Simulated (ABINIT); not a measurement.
# A GW chain in ABINIT: AlAs (F-43m)

Aim: the G0W0 gap of AlAs (F-43m) on PBE, step by step.

Method: PBE and many-body steps on it, plane waves, in ABINIT 10.8.3.

**The experiments to reproduce.**

- Gap 3.018 eV: lowest direct gap at Gamma; earlier measurement quoted from literature, technique not stated; 300 K; bulk crystal (pure AlAs, literature value used as model input) (quoted in “Simultaneous Measurement of Mid-Infrared Refractive Indices in Thin-Film Heterostructures: Methodology and Results for GaAs/AlGaAs”, 2023, arxiv:2301.08293).

Report form: the programs' logs are mostly left out.

### 1. Set-up

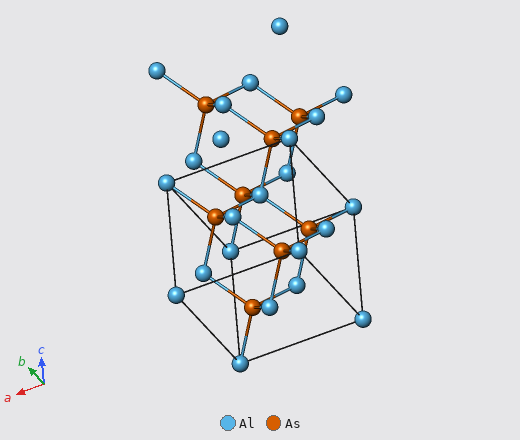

Start, viewed from a free direction; aluminium blue, arsenic orange. 1×1×2 cells are drawn. This picture shows the conventional cell, with its axes. Bonds to atoms that aren't drawn are left out. Some periodic images of atoms are drawn too.

The cell and positions come from the Crystallography Open Database and are kept as given unless a step says otherwise.

### 2. Ground state

This step: ABINIT 10.8.3; DFT, PBE, plane waves, norm-conserving pseudopotentials.

The ground-state density comes first.

Contents of run.abi:

```
acell 3*1.0 Angstrom
rprim 
  0.000000000000 2.830400000000 2.830400000000
  2.830400000000 0.000000000000 2.830400000000
  2.830400000000 2.830400000000 -0.000000000000
ntypat 2
znucl 13 33
natom 2
typat 1 2
xred 
  0.000000000000 0.000000000000 0.000000000000
  0.250000000000 0.250000000000 0.250000000000
pp_dirpath "pseudos"
pseudos "Al.upf, As.upf"
ecut 44
ngkpt 6 6 6
nshiftk 1
shiftk 0 0 0
kptopt 1
chksymbreak 0
nband 18
occopt 1
tolvrs 1e-10
nstep 60
prtwf 0
optforces 0
optstress 0
indata_prefix "in"
outdata_prefix "out"
tmpdata_prefix "tmp"
```

Command:

```bash
$ OMP_NUM_THREADS=1 mpirun -n 4 abinit run.abi > log
```

It took 11 s on 4 MPI ranks of Arm Neoverse V2, shared host; peak memory 0.34 GiB; 43 s of CPU time.

This step gave:

```yaml
total_energy: -8370.2986 eV
gap: 1.436 eV
k_of_the_valence_top: 0, 0, 0
k_of_the_conduction_bottom: 0.5, 0.5, 0
least_direct_gap: 2.044 eV
```

The gap is indirect, with the least direct gap 0.61 eV higher.

### 3. Bands along the symmetry lines

Levels along a band path, at the cheap level, show where the edges lie and whether the meshes to come will hold them.

Contents of run.abi:

```
acell 3*1.0 Angstrom
rprim 
  0.000000000000 2.830400000000 2.830400000000
  2.830400000000 0.000000000000 2.830400000000
  2.830400000000 2.830400000000 -0.000000000000
ntypat 2
znucl 13 33
natom 2
typat 1 2
xred 
  0.000000000000 0.000000000000 0.000000000000
  0.250000000000 0.250000000000 0.250000000000
pp_dirpath "pseudos"
pseudos "Al.upf, As.upf"
ecut 44
iscf -2
irdden 1
kptopt 0
nkpt 50
kpt 
  0.00000000 0.00000000 0.00000000
  -0.06250000 -0.06250000 0.00000000
  -0.12500000 -0.12500000 0.00000000
  -0.18750000 -0.18750000 0.00000000
  -0.25000000 -0.25000000 0.00000000
  -0.31250000 -0.31250000 0.00000000
  -0.37500000 -0.37500000 0.00000000
  -0.43750000 -0.43750000 0.00000000
  -0.50000000 -0.50000000 0.00000000
  -0.48437500 -0.48437500 0.03125000
  -0.46875000 -0.46875000 0.06250000
  -0.45312500 -0.45312500 0.09375000
  -0.43750000 -0.43750000 0.12500000
  -0.42187500 -0.42187500 0.15625000
  -0.40625000 -0.40625000 0.18750000
  -0.39062500 -0.39062500 0.21875000
  -0.37500000 -0.37500000 0.25000000
  -0.37500000 0.00000000 0.37500000
  -0.32812500 0.00000000 0.32812500
  -0.28125000 0.00000000 0.28125000
  -0.23437500 0.00000000 0.23437500
  -0.18750000 0.00000000 0.18750000
  -0.14062500 0.00000000 0.14062500
  -0.09375000 0.00000000 0.09375000
  -0.04687500 0.00000000 0.04687500
  0.00000000 0.00000000 0.00000000
  0.00000000 0.00000000 0.06250000
  0.00000000 0.00000000 0.12500000
  0.00000000 0.00000000 0.18750000
  0.00000000 0.00000000 0.25000000
  0.00000000 0.00000000 0.31250000
  0.00000000 0.00000000 0.37500000
  0.00000000 0.00000000 0.43750000
  -0.00000000 -0.00000000 0.50000000
  -0.06250000 -0.03125000 0.46875000
  -0.12500000 -0.06250000 0.43750000
  -0.18750000 -0.09375000 0.40625000
  -0.25000000 -0.12500000 0.37500000
  -0.31250000 -0.15625000 0.34375000
  -0.37500000 -0.18750000 0.31250000
  -0.43750000 -0.21875000 0.28125000
  -0.50000000 -0.25000000 0.25000000
  -0.50000000 -0.28125000 0.21875000
  -0.50000000 -0.31250000 0.18750000
  -0.50000000 -0.34375000 0.15625000
  -0.50000000 -0.37500000 0.12500000
  -0.50000000 -0.40625000 0.09375000
  -0.50000000 -0.43750000 0.06250000
  -0.50000000 -0.46875000 0.03125000
  -0.50000000 -0.50000000 0.00000000
istwfk *1
nband 20
nbdbuf 2
tolwfr 1e-08
nstep 40
prtwf 0
prtvol 0
indata_prefix "in"
outdata_prefix "out"
tmpdata_prefix "tmp"
```

The job ended after 16 s (4 MPI ranks; peak memory 0.33 GiB; 63 s of CPU time).

Numbers from this step:

* gap: 1.436 eV
* k of the valence top: 0, 0, 0
* k of the conduction bottom: -0.5, -0.5, 0
* least direct gap: 2.044 eV

The gap is 1.436 eV, as in the run before at this level.

Electronic bands along the path, in eV, zero at the top of the highest filled band:

| point | band 10 | band 11 | band 12 | band 13 | band 14 | band 15 | band 16 | band 17 |
| --- | --- | --- | --- | --- | --- | --- | --- | --- |
| Γ | -11.87 | 0.00 | 0.00 | 0.00 | 2.04 | 4.29 | 4.29 | 4.29 |
| X | -9.91 | -5.43 | -2.17 | -2.17 | 1.44 | 2.30 | 10.32 | 10.32 |
| U | -9.94 | -5.17 | -3.41 | -1.80 | 2.24 | 4.98 | 8.18 | 8.33 |
| jump to K | -9.94 | -5.17 | -3.41 | -1.80 | 2.24 | 4.98 | 8.18 | 8.33 |
| Γ | -11.87 | 0.00 | 0.00 | 0.00 | 2.04 | 4.29 | 4.29 | 4.29 |
| L | -10.46 | -5.57 | -0.83 | -0.83 | 2.14 | 4.69 | 4.69 | 7.76 |
| W | -9.88 | -5.08 | -3.18 | -2.82 | 4.33 | 5.65 | 5.71 | 6.07 |
| X | -9.91 | -5.43 | -2.17 | -2.17 | 1.44 | 2.30 | 10.32 | 10.32 |

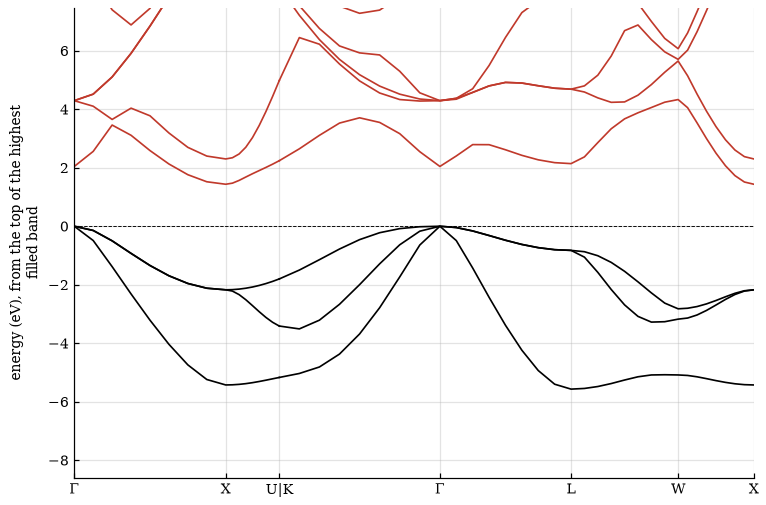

Electronic bands along the path; lines of filled and empty bands in two colours.

### 4. Empty states on the mesh, 4×4×4 mesh, 94 bands

The sums over transitions need many empty states on a uniform mesh; this step solves for them.

Contents of run.abi:

```
acell 3*1.0 Angstrom
rprim 
  0.000000000000 2.830400000000 2.830400000000
  2.830400000000 0.000000000000 2.830400000000
  2.830400000000 2.830400000000 -0.000000000000
ntypat 2
znucl 13 33
natom 2
typat 1 2
xred 
  0.000000000000 0.000000000000 0.000000000000
  0.250000000000 0.250000000000 0.250000000000
pp_dirpath "pseudos"
pseudos "Al.upf, As.upf"
ecut 44
ngkpt 4 4 4
nshiftk 1
shiftk 0 0 0
kptopt 1
chksymbreak 0
iscf -2
irdden 1
istwfk *1
nband 94
nbdbuf 8
tolwfr 1e-09
nstep 60
prtvol 0
indata_prefix "in"
outdata_prefix "out"
tmpdata_prefix "tmp"
```

Elapsed: 18 s, on 4 MPI ranks; peak memory 0.33 GiB; 72 s of CPU time.

This step gave:

```
gap                                                           : 1.436 eV
k of the valence top                                          : 0, 0, 0
k of the conduction bottom                                    : 0.5, 0.5, 0
least direct gap                                              : 2.044 eV
k points computed                                             : 8
lowest point of the top converged band, above the valence top : 70.0661 eV
```

On this mesh the gap is 1.436 eV.

### 5. Screening, 4×4×4 mesh, 86 bands, screening to 136.1 eV

The RPA dielectric matrix is built and inverted for each q.

This step: RPA screening on PBE, plane waves, norm-conserving pseudopotentials.

Changes to run.abi since step 4:

```diff
@@ -20,10 +20,11 @@
 chksymbreak 0
-iscf -2
-irdden 1
 istwfk *1
-nband 94
-nbdbuf 8
-tolwfr 1e-09
-nstep 60
-prtvol 0
+occopt 1
+irdwfk 1
+optdriver 3
+nband 86
+ecuteps 5
+inclvkb 2
+awtr 1
+symchi 1
 indata_prefix "in"
```

Run time: 19 s. Hardware: 4 MPI ranks; peak memory 0.82 GiB.

This step gave:

| Item | Value |
| --- | --- |
| ε∞ with local fields, on this mesh, along the program's q direction | 14.21 |
| the same without local fields | 15.95 |
| plasma frequency | 28.12 eV |
| plane waves in the screening matrix | 169 |

Local fields lower ε∞ by 11 %. On a Γ-centred mesh this coarse the value itself is usually too large, while a short band sum pulls it down.

### 6. Self-energy, 4×4×4 mesh, 86 bands, screening to 136.1 eV

The self-energy is evaluated for the states that the input lists, and the levels follow from it, in one-shot runs by the linearised quasiparticle equation.

This step: G0W0 on PBE, plane waves, norm-conserving pseudopotentials.

Changes to run.abi since step 5:

```diff
@@ -23,8 +23,17 @@
 irdwfk 1
-optdriver 3
+optdriver 4
 nband 86
+gwcalctyp 0
+ecutsigx 44
+symsigma 1
+nkptgw 2
+kptgw 
+  0.0000000000 0.0000000000 0.0000000000
+  0.5000000000 0.5000000000 0.0000000000
+bdgw 
+  11 17
+  12 15
 ecuteps 5
-inclvkb 2
-awtr 1
-symchi 1
+irdscr 1
+ppmodel 1
 indata_prefix "in"
```

Elapsed: 5.8 s, on 4 MPI ranks; peak memory 0.59 GiB.

This step gave:

| Quantity | Value |
| --- | --- |
| G0W0 gap on the points computed | 1.863 eV |
| starting gap on the mesh | 1.436 eV |
| k of the valence top | 0, 0, 0 |
| k of the conduction bottom | 0.5, 0.5, 0 |
| Z at the valence top | 0.786 |
| Z at the conduction bottom | 0.803 |
| least direct G0W0 gap on the computed points | 2.769 eV |

The gap on the mesh goes from 1.44 eV to 1.86 eV, a correction of +0.43 eV.

Limits: finite bands, cutoff and mesh; no spin-orbit coupling; coarse k mesh. v1 is the top filled band, c1 the lowest empty one. The levels before and after the correction (eV, zero at the valence-band top of each column):

|  | conduction bottom | valence top |
| --- | --- | --- |
| Kohn-Sham | 1.44 | 0.00 |
| G0W0 | 1.86 | 0.00 |

|  | level | energy (eV) |
| --- | --- | --- |
| Kohn-Sham | Γ v3-v1 | 0.000 |
| Kohn-Sham | Γ c1 | 2.044 |
| Kohn-Sham | Γ c2-c4 | 4.293 |
| Kohn-Sham | (0.5 0.5 0) v2-v1 | -2.173 |
| Kohn-Sham | (0.5 0.5 0) c1 | 1.436 |
| Kohn-Sham | (0.5 0.5 0) c2 | 2.301 |
| G0W0 | Γ v3-v1 | 0.000 |
| G0W0 | Γ c1 | 2.769 |
| G0W0 | Γ c2-c4 | 4.903 |
| G0W0 | (0.5 0.5 0) v2-v1 | -2.396 |
| G0W0 | (0.5 0.5 0) c1 | 1.863 |
| G0W0 | (0.5 0.5 0) c2 | 2.868 |

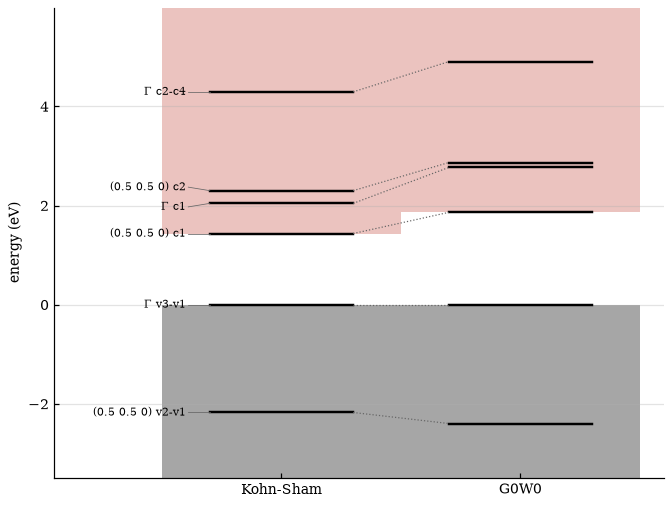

Levels before and after the correction. Shaded: valence and conduction bands.

### 7. Where the time went

Times are wall times on 4 MPI ranks of Arm Neoverse V2, shared host, good to a factor of about two.

| step | time | share | memory (GiB) |
| --- | --- | --- | --- |
| ground state | 11 s | 16 % | 0.34 |
| bands along the symmetry lines | 16 s | 23 % | 0.33 |
| empty states on the mesh | 18 s | 26 % | 0.33 |
| screening | 19 s | 27 % | 0.82 |
| self-energy | 5.8 s | 8 % | 0.59 |

### 8. Results

* PBE gap: 1.44 eV, indirect
* G0W0 gap on the mesh: 1.86 eV
* GW settings: 4×4×4 mesh, 86 bands, screening to 136.1 eV, Godby-Needs plasmon pole
* known limits: not at the basis limit; no spin-orbit coupling; coarse k mesh

What this shows: G0W0 moves the gap on the mesh from 1.44 eV to 1.86 eV (+0.43 eV), with Z of 0.79 and 0.80 at the edges. Local fields lower the RPA ε∞ on this mesh from 15.95 to 14.21; a Γ-centred mesh this coarse tends to raise both, most where the direct gap is narrow, while a short band sum lowers them. Only 2 of the mesh's irreducible points were corrected, so a valley elsewhere could overtake. Against experiment, by G0W0@PBE: the direct gap of 2.77 eV lies −0.25 eV from the measured 3.018 eV (direct, 300 K, quoted 2023). An exciton line or allowed optical edge lies below the quasiparticle gap by the binding energy; a forbidden edge can push the onset above it. The calculation has static nuclei and no excitons; a measured gap holds zero-point and thermal motion, which mostly lowers it. Bands and cutoff are finite, so the gap is not at the basis limit. The miss can reach some tenths of an eV and take either sign; the mesh is an error of its own. In the G0W0 run levels were corrected at 2 k points alone, so a gap called «on the mesh» is the least over those, and an edge elsewhere would be missed. The 4×4×4 mesh is coarse for this cell, which bears on the long-range parts of exchange and screening. The many-body steps are scalar-relativistic: spin-orbit coupling is not in them.

[Paths, hosts, dates, memory and timing lines, banners, echoed tables and standing remarks are left out of the program output.]

[Logs are printed without paths, hosts, clocks, repeated set-up lines and the standing remarks that a program may print on its own settings, such as how far it seeks lower states.]

[Runs of the session that timed out or met a known fault of the program may be left out.]

[Hosts, paths, dates, database ids (printed as entryN), source tags and the programs' standing remarks are cut or masked in the printed files.]

[G0W0 gaps are taken among the corrected bands and points alone; a level outside them can change the order at an edge.]

[Where the unnamed code stands beside ABINIT at settings called matched, ABINIT's density can come from a denser mesh and the files from another edition; pairs whose starting gaps differed by over 0.03 eV were left out, so agreement reads better than it is.]
